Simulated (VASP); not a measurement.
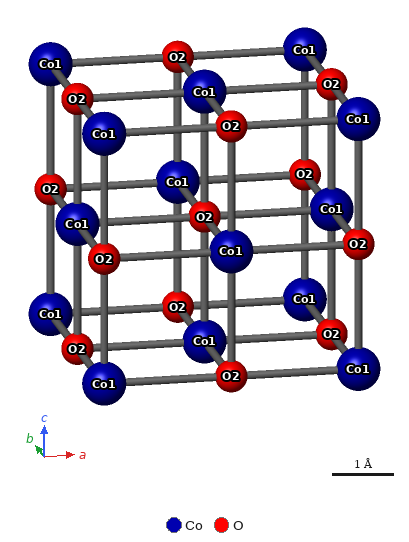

Fig. 1: The structure (ball-and-stick view of the cell 4 times as large as that of the calculation, set on its symmetry axes, seen slightly off an axis; atoms are numbered from 1 in the order of the input). Near neighbours in the crystal (not all of them lie inside the picture): Co has 6 O at 2.13 Å; O has 6 Co at 2.13 Å.

## Run report: CoO, hyperfine calculation (part 1 of 2)

System: CoO (2 atoms in the cell).
Method: Kohn-Sham DFT of a periodic cell, SCAN, DFT+U, VASP PAW PBE potentials, soft, spin-polarised (VASP 6.6.1).

The structure derives from an entry of the Crystallography Open Database.

### INCAR
```
ALGO = Normal
EDIFF = 1E-7
ENCUT = 400
ISIF = 2
ISMEAR = -5
ISPIN = 2
LASPH = True
LCHARG = False
LDAU = True
LDAUJ = 0 0
LDAUL = 2 -1
LDAUPRINT = 1
LDAUTYPE = 2
LDAUU = 3.5 0
LHYPERFINE = True
LMAXMIX = 4
LMIXTAU = True
LORBIT = 11
LREAL = False
LWAVE = False
MAGMOM = 2 0
METAGGA = SCAN
NELM = 100
PREC = Low
SIGMA = 0.05
```

### KPOINTS
```
k-points
0
Gamma
  11 11 11
```

### POSCAR
```
CoO
1.0
    0.0000000000      2.1315000000      2.1315000000
    2.1315000000      0.0000000000      2.1315000000
    2.1315000000      2.1315000000      0.0000000000
Co O
1 1
Direct
    0.0000000000      0.0000000000      0.0000000000
    0.5000000000      0.5000000000      0.5000000000
```

Machine: 1 thread of Intel Xeon (Sapphire Rapids), 288 GiB of memory available, shared host.

Launch command:
```bash
cat potpaw_PBE.64/Co/POTCAR potpaw_PBE.64/O_s/POTCAR > POTCAR
mpirun -np 1 vasp_std > vasp.out
```

### OSZICAR
```
N       E                     dE             d eps       ncg     rms          rms(c)
DAV:   1     0.584725492645E+02    0.58473E+02   -0.62766E+03  2764   0.120E+03
DAV:   2    -0.244204357130E+02   -0.82893E+02   -0.75986E+02  2744   0.278E+02
DAV:   3    -0.274227637523E+02   -0.30023E+01   -0.29704E+01  3044   0.651E+01
DAV:   4    -0.274584480261E+02   -0.35684E-01   -0.35688E-01  3356   0.643E+00
DAV:   5    -0.274593271260E+02   -0.87910E-03   -0.87995E-03  3108   0.950E-01    0.263E+01
DAV:   6    -0.231895231063E+02    0.42698E+01   -0.27094E+01  2884   0.113E+02    0.256E+01
DAV:   7    -0.235252639253E+02   -0.33574E+00   -0.23185E+00  2900   0.388E+01    0.156E+01
DAV:   8    -0.235961046042E+02   -0.70841E-01   -0.49304E-01  3608   0.141E+01    0.826E+00
DAV:   9    -0.236746583813E+02   -0.78554E-01   -0.15965E-01  2904   0.732E+00    0.198E+00
DAV:  10    -0.236700657077E+02    0.45927E-02   -0.15210E-01  2840   0.796E+00    0.919E-01
DAV:  11    -0.236650315875E+02    0.50341E-02   -0.21852E-02  3248   0.339E+00    0.483E-01
DAV:  12    -0.236653754981E+02   -0.34391E-03   -0.23959E-03  3016   0.836E-01    0.150E-01
DAV:  13    -0.236654394063E+02   -0.63908E-04   -0.53115E-04  2976   0.500E-01    0.803E-02
DAV:  14    -0.236652604930E+02    0.17891E-03   -0.62221E-05  3312   0.154E-01    0.181E-02
DAV:  15    -0.236652631104E+02   -0.26174E-05   -0.14422E-05  2896   0.819E-02    0.597E-03
DAV:  16    -0.236652461124E+02    0.16998E-04   -0.19327E-06  3824   0.213E-02    0.425E-03
DAV:  17    -0.236652344613E+02    0.11651E-04   -0.17891E-07  2084   0.661E-03    0.332E-03
DAV:  18    -0.236652392374E+02   -0.47761E-05   -0.17574E-07  2148   0.973E-03    0.690E-04
DAV:  19    -0.236652392469E+02   -0.94205E-08   -0.10880E-08  1492   0.210E-03
   1 F= -.23665239E+02 E0= -.23665239E+02  d E =0.000000E+00  mag=     2.9999
```

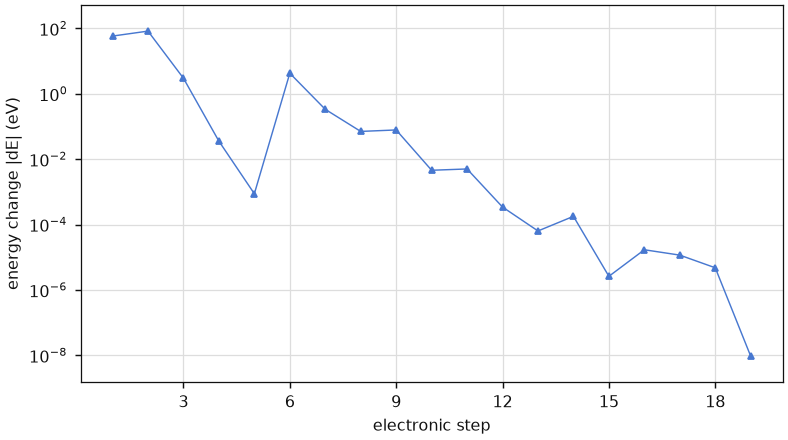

Fig. 2: Convergence of the self-consistent field: energy change |dE| against the electronic step. It takes 19 electronic steps. The density is held fixed in the first few steps, and dE rises again when its update begins.

### Parts of OUTCAR
```
EDIFF = 1E-7
   ENCUT = 400
   ISIF = 2
   ISMEAR = -5
   ISPIN = 2
   LASPH = True
   LORBIT = 11
   LREAL = False
   METAGGA = SCAN
   NELM = 100
   PREC = Low

 ion  position               nearest neighbor table
   1  0.000  0.000  0.000-   2 2.13   2 2.13   2 2.13   2 2.13   2 2.13   2 2.13
   2  0.500  0.500  0.500-   1 2.13   1 2.13   1 2.13   1 2.13   1 2.13   1 2.13

  LATTYP: Found a face centered cubic cell.
 ALAT       =     4.2630000000

  Lattice vectors:

 A1 = (   0.0000000000,   2.1315000000,   2.1315000000)
 A2 = (   2.1315000000,   0.0000000000,   2.1315000000)
 A3 = (   2.1315000000,   2.1315000000,   0.0000000000)

Analysis of symmetry for initial positions (statically):
=====================================================================
 Subroutine PRICEL returns:
 Original cell was already a primitive cell.

 Routine SETGRP: Setting up the symmetry group for a
 face centered cubic supercell.

 Subroutine GETGRP returns: Found 48 space group operations
 (whereof 48 operations were pure point group operations)
 out of a pool of 48 trial point group operations.

The static configuration has the point symmetry O_h .

Analysis of symmetry for dynamics (positions and initial velocities):
=====================================================================
 Subroutine PRICEL returns:
 Original cell was already a primitive cell.

 Routine SETGRP: Setting up the symmetry group for a
 face centered cubic supercell.

 Subroutine GETGRP returns: Found 48 space group operations
 (whereof 48 operations were pure point group operations)
 out of a pool of 48 trial point group operations.

The dynamic configuration has the point symmetry O_h .

Analysis of structural, dynamic, and magnetic symmetry:
=====================================================================
 Subroutine PRICEL returns:
 Original cell was already a primitive cell.

 Routine SETGRP: Setting up the symmetry group for a
 face centered cubic supercell.

 Subroutine GETGRP returns: Found 48 space group operations
 (whereof 48 operations were pure point group operations)
 out of a pool of 48 trial point group operations.

The overall configuration has the point symmetry O_h .

 Subroutine INISYM returns: Found 48 space group operations
 (whereof 48 operations are pure point group operations),
 and found     1 'primitive' translations

----------------------------------------------------------------------------------------

                                     Primitive cell

  volume of cell :      19.3681

  direct lattice vectors                    reciprocal lattice vectors
     0.000000000  2.131500000  2.131500000    -0.234576589  0.234576589  0.234576589
     2.131500000  0.000000000  2.131500000     0.234576589 -0.234576589  0.234576589
     2.131500000  2.131500000  0.000000000     0.234576589  0.234576589 -0.234576589

  length of vectors
     3.014396208  3.014396208  3.014396208     0.406298571  0.406298571  0.406298571

  position of ions in fractional coordinates (direct lattice)
     0.000000000  0.000000000  0.000000000
     0.500000000  0.500000000  0.500000000

  ion indices of the primitive-cell ions
   primitive index   ion index
                 1           1
                 2           2

----------------------------------------------------------------------------------------

 KPOINTS: k-points

Automatic generation of k-mesh.
 Grid dimensions read from file:
 generate k-points for:   11   11   11

 Generating k-lattice:

  Cartesian coordinates                     Fractional coordinates (reciprocal lattice)
    -0.021325144  0.021325144  0.021325144     0.090909091  0.000000000  0.000000000
     0.021325144 -0.021325144  0.021325144     0.000000000  0.090909091  0.000000000
     0.021325144  0.021325144 -0.021325144     0.000000000  0.000000000  0.090909091

  Length of vectors
     0.036936234  0.036936234  0.036936234

  Shift w.r.t. Gamma in fractional coordinates (k-lattice)
     0.000000000  0.000000000  0.000000000

 TETIRR: Found    201 inequivalent tetrahedra from     7986

 Subroutine IBZKPT returns following result:
 ===========================================

 Found     56 irreducible k-points:

 Following reciprocal coordinates:
            Coordinates               Weight
  0.000000  0.000000  0.000000      1.000000
  0.090909  0.000000  0.000000      8.000000
  0.181818  0.000000  0.000000      8.000000
  0.272727  0.000000  0.000000      8.000000
  0.363636  0.000000  0.000000      8.000000
  0.454545  0.000000  0.000000      8.000000
  0.090909  0.090909  0.000000      6.000000
  0.181818  0.090909  0.000000     24.000000
  0.272727  0.090909  0.000000     24.000000
  0.363636  0.090909  0.000000     24.000000
  0.454545  0.090909  0.000000     24.000000
 -0.454545  0.090909  0.000000     24.000000
 -0.363636  0.090909  0.000000     24.000000
 -0.272727  0.090909  0.000000     24.000000
 -0.181818  0.090909  0.000000     24.000000
 -0.090909  0.090909  0.000000     12.000000
  0.181818  0.181818  0.000000      6.000000
  0.272727  0.181818  0.000000     24.000000
  0.363636  0.181818  0.000000     24.000000
  0.454545  0.181818  0.000000     24.000000
 -0.454545  0.181818  0.000000     24.000000
 -0.363636  0.181818  0.000000     24.000000
 -0.272727  0.181818  0.000000     24.000000
 -0.181818  0.181818  0.000000     12.000000
 [... further k-points ...]
   k-points           NKPTS =     56   k-points in BZ     NKDIM =     56   number of bands    NBANDS=     12
   number of dos      NEDOS =    301   number of ions     NIONS =      2
   total plane-waves  NPLWV =   4096
   dimension x,y,z NGX =    16 NGY =   16 NGZ =   16
   dimension x,y,z NGXF=    16 NGYF=   16 NGZF=   16
   ions per type =               1   1
   NGX,Y,Z   is equivalent  to a cutoff of   8.82,  8.82,  8.82 a.u.
   NGXF,Y,Z  is equivalent  to a cutoff of   8.82,  8.82,  8.82 a.u.
 SYSTEM =  unknown system
   PREC   = low       normal or accurate (medium, high low for compatibility)
   ISTART =      0    job   : 0-new  1-cont  2-samecut
   ICHARG =      2    charge: 1-file 2-atom 10-const
   ISPIN  =      2    spin polarized calculation?
   LNONCOLLINEAR =      F non collinear calculations
   LSORBIT =      F    spin-orbit coupling
   LASPH  =      T    aspherical Exc in radial PAW
   ENCUT  =  400.0 eV  29.40 Ry    5.42 a.u.   4.92  4.92  4.92*2*pi/ulx,y,z
   NELM   =    100;   NELMIN=  2; NELMDL= -5     # of ELM steps
   EDIFF  = 0.1E-06   stopping-criterion for ELM
   LREAL  =      F    real-space projection
   EDIFFG = 0.1E-05   stopping-criterion for IOM
   NSW    =      0    number of steps for IOM
   IBRION =     -1    ionic relax: 0-MD 1-quasi-New 2-CG
   NFREE  =      0    steps in history (QN), initial steepest desc. (CG)
   ISIF   =      2    stress and relaxation
   ISYM   =      2    0-nonsym 1-usesym 2-fastsym
   POTIM  = 0.5000    time-step for ionic-motion
   TEBEG  =    0.0;   TEEND  =   0.0 temperature during run
   PSTRESS=    0.0 pullay stress
   NELECT =      15.0000    total number of electrons
   NUPDOWN=      -1.0000    fix difference up-down
   EMIN   =  10.00;   EMAX   =-10.00  energy-range for DOS
   EFERMI =   0.00;   METHOD = LEGACY
   ISMEAR =    -5;   SIGMA  =   0.05  broadening in eV -4-tet -1-fermi 0-gaus
   EFERMI_NEDOS =   21; number of points for ismear=-14 and -15
   IALGO  =     38    algorithm
   IMIX   =      4    mixing-type and parameters
     AMIX     =   0.40;   BMIX     =  1.00
     AMIX_MAG =   1.60;   BMIX_MAG =  1.00
  volume/ion in A,a.u.               =       9.68        65.35
  Fermi-wavevector in a.u.,A,eV,Ry     =   1.503407  2.841027 30.752334  2.260233
  Thomas-Fermi vector in A             =   2.614521
   LORBIT       =     11    0 simple, 1 ext, 2 COOP (PROOUT), +10 PAW based schemes
 LDA+U is selected, type is set to LDAUTYPE =  2
   angular momentum for each species LDAUL =     2   -1
   U (eV)           for each species LDAUU =   3.5  0.0
   J (eV)           for each species LDAUJ =   0.0  0.0
   METAGGA = SCAN    functional components
   LHFCALC =     F    Hartree Fock is set to
   AEXX    =    0.0000 exact exchange contribution
   IVDW    =     0    specifies the selected vdW correction
   LEPSILON=     F    determine dielectric tensor
   LRPA    =     F    only Hartree local field effects (RPA)
 spin polarized calculation
 Fermi weights with tetrahedron method with Bloechl corrections
  energy-cutoff  :      400.00
  volume of cell :       19.37
 maximum number of plane-waves:       360
   NGX =  9   NGY =  9   NGZ =  9

 number of electron      14.9997915 magnetization       3.5328492

 Free energy of the ion-electron system (eV)
  ---------------------------------------------------
  ext. energy  EPLUGINS =         0.00000000
  ---------------------------------------------------
  free energy    TOTEN  =       -27.45932713 eV

  energy without entropy =      -27.45932713  energy(sigma->0) =      -27.45932713

atom =   1  type =  1  l = 2

 onsite density matrix

spin component  1

  0.9707 -0.0000 -0.0000 -0.0000  0.0000
 -0.0000  0.9707 -0.0000  0.0000 -0.0000
 -0.0000 -0.0000  1.0140 -0.0000 -0.0000
 -0.0000  0.0000 -0.0000  0.9707 -0.0000
  0.0000 -0.0000 -0.0000 -0.0000  1.0140

spin component  2

  0.6632  0.0000  0.0000  0.0000  0.0000
  0.0000  0.6632 -0.0000 -0.0000 -0.0000
  0.0000 -0.0000  0.1050 -0.0000  0.0000
  0.0000 -0.0000 -0.0000  0.6632  0.0000
  0.0000 -0.0000  0.0000  0.0000  0.1050

 occupancies and eigenvectors
```
